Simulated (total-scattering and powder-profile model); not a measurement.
# Thermal motion in the pair distribution function of MnAlGe

MnAlGe, tetragonal, space group P4/nmm (No. 129), a = 3.914 Å and c = 5.933 Å. G(r) was computed for X-rays from the same positions with three strengths of thermal motion, and cut at Q = 25 Å⁻¹.

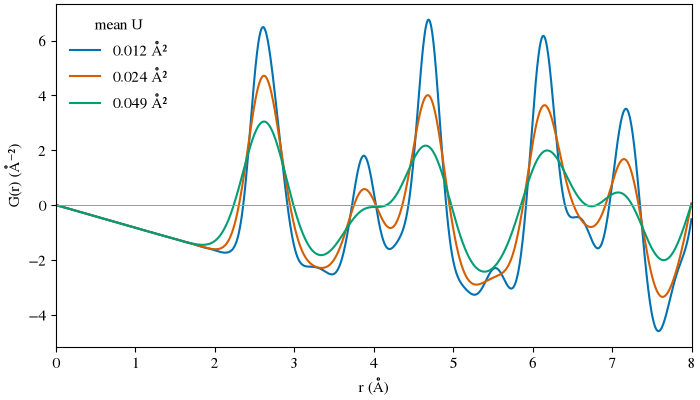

The highest peak shown, at 4.69 Å, sinks from 6.8 to 2.2 Å⁻² as the mean square displacement of the atoms (along one direction) goes from 0.012 to 0.049 Å². A pair's distance spreads by the displacements of both atoms, so its peak has the variance Uᵢ + Uⱼ; the number of pairs, and with it the area, stays. The model lets near neighbours move partly together, which keeps the first peaks sharper than the far ones.
